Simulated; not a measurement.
# Si3N4 (P6_3/m): Bi_Si, q = −1

Wanted: the geometry of Bi_Si at charge −1 in Si3N4 (P6_3/m), and the states that it brings. We take a cell of 126 host atoms with 1 Si taken out and 1 Bi put in.

Program: an electronic-structure code. Level of theory: plane-wave PAW DFT, PBEsol; relaxation and single points of a defect supercell at fixed charge in a uniform background. Results are calculated unless marked as measured.

## (1) Starting point

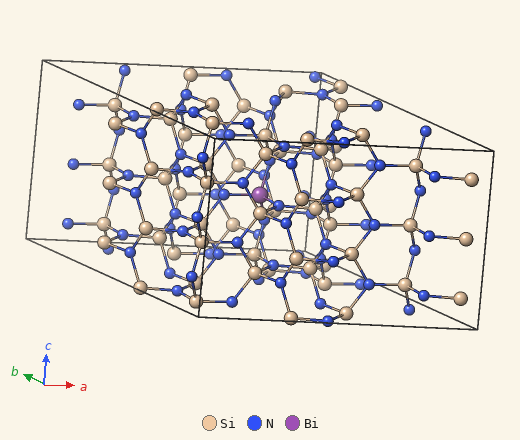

The starting structure, seen slightly off an axis (silicon light orange, nitrogen blue, bismuth purple). Some periodic images of atoms are drawn too.

The cell holds 126 atoms: 53 Si, 72 N and 1 Bi. Cell: a = 13.206 Å, b = 13.206 Å, c = 8.731 Å, α = 90.0°, β = 90.0°, γ = 120.0°. It derives from Si3N4 (space group P6_3/m). Nearest the centre at fractional (0.353, 0.473, 0.583): Bi44 at 0.00 Å, N62 at 1.73 Å, N113 at 1.74 Å, N71 at 1.74 Å, N67 at 1.74 Å, Si86 at 2.91 Å, Si2 at 2.91 Å, Si56 at 3.00 Å. The cell carries charge −1.

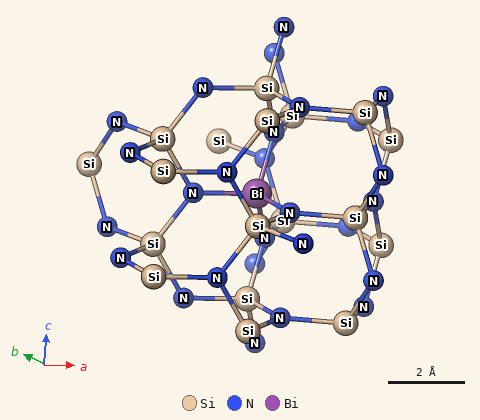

The atoms within 5 Å of the centre.

The host's dielectric constants go in as inputs: (4.29, 4.29, 4.37) for the electrons alone, (8.29, 8.29, 8.25) with the ions, from a response run on this crystal (DFPT, PBEsol) at that run's own cell.

The cell's shortest repeat is 8.7 Å.

## (2) Geometry, PBEsol

Each atom starts 0.05 Å or so off its site in a random direction: a symmetric start keeps its symmetry, and would miss off-centre moves and Jahn–Teller distortions. Forces are taken at one point at (¼, ¼, ¼). The cell holds 1 electron more than the neutral one, with a uniform background that keeps it neutral on the whole.

Contents of qm1.relax/input.yaml:

```yaml
crystal:
  lattice:
    - [11.43668588, 6.60297367, 0.0]
    - [-11.43668588, 6.60297367, 0.0]
    - [0.0, 0.0, 8.73076733]
  atoms:
    - { symbol: Si, position: [0.01950046, 0.80655545, 0.25] }
    - { symbol: Si, position: [0.3528338, 0.47322211, 0.25] }
    - { symbol: Si, position: [0.68616713, 0.13988878, 0.25] }
    - { symbol: Si, position: [0.21294502, 0.01950046, 0.08333333] }
    - { symbol: Si, position: [0.54627835, 0.68616713, 0.08333333] }
    - { symbol: Si, position: [0.87961168, 0.3528338, 0.08333333] }
    - { symbol: Si, position: [0.13988878, 0.45372165, 0.08333333] }
    - { symbol: Si, position: [0.47322211, 0.12038832, 0.08333333] }
    - { symbol: Si, position: [0.80655545, 0.78705498, 0.08333333] }
    - { symbol: Si, position: [0.19344455, 0.21294502, 0.25] }
    - { symbol: Si, position: [0.52677789, 0.87961168, 0.25] }
    - { symbol: Si, position: [0.86011122, 0.54627835, 0.25] }
    - { symbol: Si, position: [0.12038832, 0.6471662, 0.25] }
    - { symbol: Si, position: [0.45372165, 0.31383287, 0.25] }
    - { symbol: Si, position: [0.78705498, 0.98049954, 0.25] }
    - { symbol: Si, position: [0.31383287, 0.86011122, 0.08333333] }
    - { symbol: Si, position: [0.6471662, 0.52677789, 0.08333333] }
    - { symbol: Si, position: [0.98049954, 0.19344455, 0.08333333] }
    - { symbol: "N", position: [0.0, 0.66666667, 0.25] }
    - { symbol: "N", position: [0.33333333, 0.33333333, 0.25] }
    - { symbol: "N", position: [0.66666667, 0.0, 0.25] }
    - { symbol: "N", position: [0.0, 0.33333333, 0.08333333] }
    - { symbol: "N", position: [0.33333333, 0.0, 0.08333333] }
    - { symbol: "N", position: [0.66666667, 0.66666667, 0.08333333] }
    - { symbol: "N", position: [0.21345843, 0.45653274, 0.25] }
    - { symbol: "N", position: [0.54679176, 0.12319941, 0.25] }
    - { symbol: "N", position: [0.8801251, 0.78986608, 0.25] }
    - { symbol: "N", position: [0.09025902, 0.8801251, 0.08333333] }
    - { symbol: "N", position: [0.42359235, 0.54679176, 0.08333333] }
    - { symbol: "N", position: [0.75692569, 0.21345843, 0.08333333] }
    - { symbol: "N", position: [0.12319941, 0.57640765, 0.08333333] }
    - { symbol: "N", position: [0.45653274, 0.24307431, 0.08333333] }
    - { symbol: "N", position: [0.78986608, 0.90974098, 0.08333333] }
    - { symbol: "N", position: [0.21013392, 0.09025902, 0.25] }
    - { symbol: "N", position: [0.54346726, 0.75692569, 0.25] }
    - { symbol: "N", position: [0.87680059, 0.42359235, 0.25] }
    - { symbol: "N", position: [0.1198749, 0.21013392, 0.08333333] }
    - { symbol: "N", position: [0.45320824, 0.87680059, 0.08333333] }
    - { symbol: "N", position: [0.78654157, 0.54346726, 0.08333333] }
    - { symbol: "N", position: [0.24307431, 0.78654157, 0.25] }
    - { symbol: "N", position: [0.57640765, 0.45320824, 0.25] }
    - { symbol: "N", position: [0.90974098, 0.1198749, 0.25] }
    - { symbol: Si, position: [0.01950046, 0.80655545, 0.58333333] }
    - { symbol: Bi, position: [0.3528338, 0.47322211, 0.58333333] }
    - { symbol: Si, position: [0.68616713, 0.13988878, 0.58333333] }
    - { symbol: Si, position: [0.21294502, 0.01950046, 0.41666667] }
    - { symbol: Si, position: [0.54627835, 0.68616713, 0.41666667] }
    - { symbol: Si, position: [0.87961168, 0.3528338, 0.41666667] }
    - { symbol: Si, position: [0.13988878, 0.45372165, 0.41666667] }
    - { symbol: Si, position: [0.47322211, 0.12038832, 0.41666667] }
    - { symbol: Si, position: [0.80655545, 0.78705498, 0.41666667] }
    - { symbol: Si, position: [0.19344455, 0.21294502, 0.58333333] }
    - { symbol: Si, position: [0.52677789, 0.87961168, 0.58333333] }
    - { symbol: Si, position: [0.86011122, 0.54627835, 0.58333333] }
    - { symbol: Si, position: [0.12038832, 0.6471662, 0.58333333] }
    - { symbol: Si, position: [0.45372165, 0.31383287, 0.58333333] }
    - { symbol: Si, position: [0.78705498, 0.98049954, 0.58333333] }
    - { symbol: Si, position: [0.31383287, 0.86011122, 0.41666667] }
    - { symbol: Si, position: [0.6471662, 0.52677789, 0.41666667] }
    - { symbol: Si, position: [0.98049954, 0.19344455, 0.41666667] }
    - { symbol: "N", position: [0.0, 0.66666667, 0.58333333] }
    - { symbol: "N", position: [0.33333333, 0.33333333, 0.58333333] }
    - { symbol: "N", position: [0.66666667, 0.0, 0.58333333] }
    - { symbol: "N", position: [0.0, 0.33333333, 0.41666667] }
    - { symbol: "N", position: [0.33333333, 0.0, 0.41666667] }
    - { symbol: "N", position: [0.66666667, 0.66666667, 0.41666667] }
    - { symbol: "N", position: [0.21345843, 0.45653274, 0.58333333] }
    - { symbol: "N", position: [0.54679176, 0.12319941, 0.58333333] }
    - { symbol: "N", position: [0.8801251, 0.78986608, 0.58333333] }
    - { symbol: "N", position: [0.09025902, 0.8801251, 0.41666667] }
    - { symbol: "N", position: [0.42359235, 0.54679176, 0.41666667] }
    - { symbol: "N", position: [0.75692569, 0.21345843, 0.41666667] }
    - { symbol: "N", position: [0.12319941, 0.57640765, 0.41666667] }
    - { symbol: "N", position: [0.45653274, 0.24307431, 0.41666667] }
    - { symbol: "N", position: [0.78986608, 0.90974098, 0.41666667] }
    - { symbol: "N", position: [0.21013392, 0.09025902, 0.58333333] }
    - { symbol: "N", position: [0.54346726, 0.75692569, 0.58333333] }
    - { symbol: "N", position: [0.87680059, 0.42359235, 0.58333333] }
    - { symbol: "N", position: [0.1198749, 0.21013392, 0.41666667] }
    - { symbol: "N", position: [0.45320824, 0.87680059, 0.41666667] }
    - { symbol: "N", position: [0.78654157, 0.54346726, 0.41666667] }
    - { symbol: "N", position: [0.24307431, 0.78654157, 0.58333333] }
    - { symbol: "N", position: [0.57640765, 0.45320824, 0.58333333] }
    - { symbol: "N", position: [0.90974098, 0.1198749, 0.58333333] }
    - { symbol: Si, position: [0.01950046, 0.80655545, 0.91666667] }
    - { symbol: Si, position: [0.3528338, 0.47322211, 0.91666667] }
    - { symbol: Si, position: [0.68616713, 0.13988878, 0.91666667] }
    - { symbol: Si, position: [0.21294502, 0.01950046, 0.75] }
    - { symbol: Si, position: [0.54627835, 0.68616713, 0.75] }
    - { symbol: Si, position: [0.87961168, 0.3528338, 0.75] }
    - { symbol: Si, position: [0.13988878, 0.45372165, 0.75] }
    - { symbol: Si, position: [0.47322211, 0.12038832, 0.75] }
    - { symbol: Si, position: [0.80655545, 0.78705498, 0.75] }
    - { symbol: Si, position: [0.19344455, 0.21294502, 0.91666667] }
    - { symbol: Si, position: [0.52677789, 0.87961168, 0.91666667] }
    - { symbol: Si, position: [0.86011122, 0.54627835, 0.91666667] }
    - { symbol: Si, position: [0.12038832, 0.6471662, 0.91666667] }
    - { symbol: Si, position: [0.45372165, 0.31383287, 0.91666667] }
    - { symbol: Si, position: [0.78705498, 0.98049954, 0.91666667] }
    - { symbol: Si, position: [0.31383287, 0.86011122, 0.75] }
    - { symbol: Si, position: [0.6471662, 0.52677789, 0.75] }
    - { symbol: Si, position: [0.98049954, 0.19344455, 0.75] }
    - { symbol: "N", position: [0.0, 0.66666667, 0.91666667] }
    - { symbol: "N", position: [0.33333333, 0.33333333, 0.91666667] }
    - { symbol: "N", position: [0.66666667, 0.0, 0.91666667] }
    - { symbol: "N", position: [0.0, 0.33333333, 0.75] }
    - { symbol: "N", position: [0.33333333, 0.0, 0.75] }
    - { symbol: "N", position: [0.66666667, 0.66666667, 0.75] }
    - { symbol: "N", position: [0.21345843, 0.45653274, 0.91666667] }
    - { symbol: "N", position: [0.54679176, 0.12319941, 0.91666667] }
    - { symbol: "N", position: [0.8801251, 0.78986608, 0.91666667] }
    - { symbol: "N", position: [0.09025902, 0.8801251, 0.75] }
    - { symbol: "N", position: [0.42359235, 0.54679176, 0.75] }
    - { symbol: "N", position: [0.75692569, 0.21345843, 0.75] }
    - { symbol: "N", position: [0.12319941, 0.57640765, 0.75] }
    - { symbol: "N", position: [0.45653274, 0.24307431, 0.75] }
    - { symbol: "N", position: [0.78986608, 0.90974098, 0.75] }
    - { symbol: "N", position: [0.21013392, 0.09025902, 0.91666667] }
    - { symbol: "N", position: [0.54346726, 0.75692569, 0.91666667] }
    - { symbol: "N", position: [0.87680059, 0.42359235, 0.91666667] }
    - { symbol: "N", position: [0.1198749, 0.21013392, 0.75] }
    - { symbol: "N", position: [0.45320824, 0.87680059, 0.75] }
    - { symbol: "N", position: [0.78654157, 0.54346726, 0.75] }
    - { symbol: "N", position: [0.24307431, 0.78654157, 0.91666667] }
    - { symbol: "N", position: [0.57640765, 0.45320824, 0.91666667] }
    - { symbol: "N", position: [0.90974098, 0.1198749, 0.91666667] }
  host:
    repeats: [1, 1, 3]
    atoms:
      - { symbol: Si, position: [0.01950046, 0.80655545, 0.75] }
      - { symbol: Si, position: [0.3528338, 0.47322211, 0.75] }
      # ... 40 more atoms of the perfect host
total_charge: -1
basis:
  ecutwfc: 420
  xc_grid: 2
hamiltonian:
  xc: pbesol
  pseudopotentials: { kind: paw, paw: { folder: soft_1 }, xc_functional: pbe }
kpoints:
  mp_grid: { grid: [1, 1, 1], shift: [0.25, 0.25, 0.25] }
scf:
  occupations: { method: fixed }
  max_iter: 60
output:
  forces: true
  charged_corrections:
    epsilon: [4.29, 4.29, 4.37]
    static_epsilon: [8.29, 8.29, 8.25]
    defect_position: [0.352834, 0.473222, 0.583333]
relax:
  f_tol: 0.02
  max_steps: 80
  random_displacement: { amplitude: 0.05, seed: 2106 }
checkpoint:
  write: "../qm1.relax.run"
  compress: false
  write_wavefunctions: true
  write_every: 100000
```

Launch:

```
$ dft run input.yaml --threads 4 --pin off --max-ram 15073MiB --backend cpu --events-out ev --progress --plain --runs-dir out
```

Numbers of over 12 decimals in the logs are rounded to 6 here.

Log:

```text
[... repeated set-up lines and file paths are left out, and long positions are rounded to six places ...]
Engine: dft, x86_64-unknown-linux-gnu
Pseudopotentials: kind: paw
Pseudopotential: Si, paw, valence charge 4, recommended cutoff 420 eV (normal), soft_1/Si.paw
Pseudopotential: N, paw, valence charge 5, recommended cutoff 420 eV (normal), soft_1/N.paw
Pseudopotential: Bi, paw, valence charge 15, recommended cutoff 420 eV (normal), soft_1/Bi.paw
Functional definition: PBEsol
  exchange = pbesol_x
  correlation = pbesol_c
Crystal: 126 atoms, lattice volume = 1318.628 Å³
Basis set: ecut = 420 eV, 25805 PW (Γ), exchange–correlation on 180×180×120 points (8 copies of the dense FFT grid, shifted against one another)
Bands: 420, of which v1, the nominal top of the filled ones, is band 294 counted from 1 (293 counted from 0)
Symmetry: 1 space group operations
k-points: 1
Non-local potential: Si, projectors of the file, l = 0: 2, l = 1: 2, l = 2: 1
Non-local potential: N, projectors of the file, l = 0: 2, l = 1: 2, l = 2: 1
Non-local potential: Bi, projectors of the file, l = 0: 2, l = 1: 2, l = 2: 2, l = 3: 1
PAW form: soft (Blöchl's): semilocal exchange-correlation on the pseudo side does not see the compensation charge
PAW frozen core: Si, regenerated for the run's functional, and the local potential with it (the file was generated under x = pbe(κ = 0.804, μ = 0.219515), c = pbe(β = 0.066725))
PAW frozen core: N, regenerated for the run's functional, and the local potential with it (the file was generated under x = pbe(κ = 0.804, μ = 0.219515), c = pbe(β = 0.066725))
PAW frozen core: Bi, regenerated for the run's functional, and the local potential with it (the file was generated under x = pbe(κ = 0.804, μ = 0.219515), c = pbe(β = 0.066725))
PAW one-centre angular grid: Si, 110 points (default); XC on 64 Gauss nodes
PAW one-centre angular grid: N, 110 points (default); XC on 64 Gauss nodes
PAW one-centre angular grid: Bi, 590 points (default); XC on 64 Gauss nodes
Initial density: superposition of atomic densities (chi_scale 0.1, normalization cell, long waves kept (reshape's long-wave potential 0.22 eV rms))
Initial wavefunctions: pseudopotential atomic-orbital guess
Functional: x = pbesol(κ = 0.804, μ = 0.123457), c = pbesol(β = 0.046)
SCF iter   1: F=—  HF=-72647.407904 eV  |F-HF|=—  |Δ(HF+E_count)|=         —  Δρ=1.48e-1  dr2=3.06e2  ethr=3.10e-3  ⟨swp⟩=6.0  Hψ=1665  notcnv=0  defer=123
preconditioner: auto → Resta (q_TF=auto, 2.385 Å⁻¹)  ε∞=3.6  [insulator: Δε(μ)=1.106 eV  Ē_g=15.360 eV  n_scr=282 (ndim 8)  ℏωp=24.6 eV  f_vac=0.010  ε∞_Penn≈3.6]
SCF iter   2: F=—  HF=-72556.163648 eV  |F-HF|=—  |Δ(HF+E_count)|=    9.12e1  Δρ=4.89e-2  dr2=1.98e1  ethr=3.10e-3  ⟨swp⟩=5.0  Hψ=955  notcnv=0  defer=124
SCF iter   3: F=—  HF=-72552.816275 eV  |F-HF|=—  |Δ(HF+E_count)|=    3.35e0  Δρ=2.55e-2  dr2=6.69e0  ethr=3.10e-3  ⟨swp⟩=4.0  Hψ=803  notcnv=0  defer=122
SCF iter   4: F=—  HF=-72552.456988 eV  |F-HF|=—  |Δ(HF+E_count)|=   3.59e-1  Δρ=1.20e-2  dr2=4.10e0  ethr=1.14e-3  ⟨swp⟩=4.0  Hψ=1032  notcnv=0  defer=124
SCF iter   5: F=—  HF=-72551.808364 eV  |F-HF|=—  |Δ(HF+E_count)|=   6.49e-1  Δρ=3.93e-3  dr2=5.05e-1  ethr=6.96e-4  ⟨swp⟩=5.0  Hψ=368  notcnv=0  defer=124
SCF iter   6: F=—  HF=-72551.861772 eV  |F-HF|=—  |Δ(HF+E_count)|=   5.34e-2  Δρ=4.24e-3  dr2=8.10e-1  ethr=8.59e-5  ⟨swp⟩=3.0  Hψ=655  notcnv=0  defer=124
SCF iter   7: F=—  HF=-72551.824239 eV  |F-HF|=—  |Δ(HF+E_count)|=   3.75e-2  Δρ=1.73e-3  dr2=1.00e-1  ethr=8.59e-5  ⟨swp⟩=3.0  Hψ=305  notcnv=0  defer=124
SCF iter   8: F=—  HF=-72551.844106 eV  |F-HF|=—  |Δ(HF+E_count)|=   1.99e-2  Δρ=3.27e-3  dr2=5.99e-1  ethr=1.70e-5  ⟨swp⟩=4.0  Hψ=524  notcnv=0  defer=124  recentre
SCF iter   9: F=—  HF=-72551.823386 eV  |F-HF|=—  |Δ(HF+E_count)|=   2.07e-2  Δρ=5.43e-4  dr2=8.56e-3  ethr=1.70e-5  ⟨swp⟩=4.0  Hψ=307  notcnv=0  defer=124
[...]
relax step  20: F+E_penalty+E_count = -72570.21250539 eV  Δ(F+E_penalty+E_count) = -3.967e-2 eV  max|allowed force component| = 3.065e-1 eV/Å  Δτ_max = 0.0911 Å  (5 SCF iters, dr2 threshold 1.00e-4 eV, accepted)
relax step  22: F+E_penalty+E_count = -72570.24189837 eV  Δ(F+E_penalty+E_count) = -2.936e-3 eV  max|allowed force component| = 3.494e-2 eV/Å  Δτ_max = 0.0162 Å  (5 SCF iters, dr2 threshold 2.52e-6 eV, accepted)
relax step  23: F+E_penalty+E_count = -72570.24246303 eV  Δ(F+E_penalty+E_count) = -5.647e-4 eV  max|allowed force component| = 7.073e-3 eV/Å  Δτ_max = 0.0071 Å  (6 SCF iters, accepted)
NSCF: frozen V_eff on 1 k-points
[...]
SCF converged after 6 iterations
Free energy (F): -72570.242463 eV
Harris-Foulkes:  -72570.242463 eV  (|F-HF|=1.15e-9)
Internal energy: -72570.242463 eV  (E = F + TS)
E sigma→0 (E₀):  -72570.242463 eV
Fermi energy:    9.133380 eV
--- Per-component energies (eV) ---
  E_band       = 482.653050
  E_kinetic    = 12187.706342
  E_local      = -19357.935511  (includes V_loc(G=0)·N_el)
  E_nonlocal   = 4070.459198
  E_hartree    = 6854.138420
  E_xc         = -7483.405112
  E_vxc        = -8233.843592  (∫ρ·V_xc dr)
  E_paw        = -45807.497349  (= ΣΔE_a)
  E_vpaw       = -1892.073843  (= ΣTr[D̂ρ^β])
  E_aug_tail   = 0.064766  (compensation charges beyond the density's cutoff)
  E_ewald      = -23037.558843
  E_core_change = 3.785626  (= ΣΔE_core)
  E_smearing   = -0.000000  (= −TS)
  E_closure    = 0.000000  (closes the sum)
  E_deformation_potential = -16.477627  (in the stress; not in F)
  Σ components = -72570.242463   (vs F -72570.242463, Δ=0.00e0)
--- Forces (eV/Å), atoms counted from 1 ---
  atom   1  Si     0.00107696     0.00006179     0.00205807
  atom   2  Si     0.00506423     0.00315030    -0.00029171
  [... 41 atoms left out ...]
  atom  44  Bi    -0.00402001    -0.00444126    -0.00138016
  [... 2 atoms left out ...]
  atom  47  Si     0.00369367     0.00707283    -0.00505630
  [... 4 atoms left out ...]
  atom  52  Si     0.00015330    -0.00189237    -0.00096906
  [... 3 atoms left out ...]
  atom  56  Si    -0.00092949     0.00160384     0.00064157
  [... 5 atoms left out ...]
  atom  62  N      0.00087226     0.00382985    -0.00068174
  [... 4 atoms left out ...]
  atom  67  N      0.00038066     0.00010616     0.00089856
  [... 3 atoms left out ...]
  atom  71  N     -0.00031813    -0.00522687     0.00155064
  [... 14 atoms left out ...]
  atom  86  Si     0.00121104     0.00318596    -0.00248516
  [... 26 atoms left out ...]
  atom 113  N      0.00064285    -0.00285358     0.00264109
  [... 13 atoms left out ...]
  max |Σ_I F_I| component: 3.36e-5 eV/Å
--- Charged-cell corrections in eV (Makov–Payne, q = -1.000 e, ε = [8.290, 8.290, 8.250]) ---
  F (periodic)     = -72570.242463  (uncorrected; the corrections below are reported, never added to it)
  E_corr1          = +0.218289  (monopole, q²α_M/2ε̄L, of the cell on which ε is isotropic)
  F Makov-Payne    = -72570.024174  (F + E_corr1; no measured alignment; for a localised charge, not one spread in a band: unchecked)
  no potential alignment in this run, which stands beside a crystal: run the host's input off dft write-host-input, and read the two finished runs by dft place-levels (neither reads a slab, a wire or a sheet, whose cell leaves a vacuum)
--- Band table (eV) ---
  k-point 0: bands = ["-13.8777", "-13.8760", "-13.7150", "-13.6843", [... 412 left out ...] "17.3206", "17.3371", "17.3785", "17.3996"]
--- Relaxed structure (23 steps of the walk, 22 accepted, 0 SCFs on fresh bases) ---
  F+E_penalty+E_count = -72570.24246303 eV   max|allowed force component| = 7.073e-3 eV/Å
  atoms:
    - { symbol: Si, position: [0.021390, 0.805056, 0.249215] }
    - { symbol: Si, position: [0.353192, 0.475256, 0.254699] }
    [... 41 atoms left out ...]
    - { symbol: Bi, position: [0.341853, 0.606275, 0.583513] }
    [... 2 atoms left out ...]
    - { symbol: Si, position: [0.558492, 0.691274, 0.409860] }
    [... 4 atoms left out ...]
    - { symbol: Si, position: [0.199232, 0.217964, 0.583437] }
    [... 3 atoms left out ...]
    - { symbol: Si, position: [0.448517, 0.314356, 0.583429] }
    [... 5 atoms left out ...]
    - { symbol: N, position: [0.332657, 0.328078, 0.583466] }
    [... 4 atoms left out ...]
    - { symbol: N, position: [0.188208, 0.435086, 0.583425] }
    [... 3 atoms left out ...]
    - { symbol: N, position: [0.429395, 0.562613, 0.405288] }
    [... 14 atoms left out ...]
    - { symbol: Si, position: [0.353209, 0.475247, 0.912218] }
    [... 26 atoms left out ...]
    - { symbol: N, position: [0.429414, 0.562568, 0.761590] }
    [... 13 atoms left out ...]
```

Wall time 11 min (4 threads of Intel Xeon Platinum 8259CL at 2.50GHz (Skylake/Cascade Lake), shared host); peak memory 3.2 GiB; 40 min of CPU time.

(Continued in part 2 of 2.)

[Logs are printed without paths, hosts, clocks, repeated set-up lines and the standing remarks that a program may print on its own settings, such as how far it seeks lower states.]

[Hosts, paths, dates, database ids (printed as entryN), source tags and the programs' standing remarks are cut or masked in the printed files.]

[A defect's name tells the site on which it was built; relaxed atoms can leave that site.]

[For some hosts the program warned that the k-mesh of the response run may be too coarse for force constants and the static dielectric constant; such warnings are not shown here.]
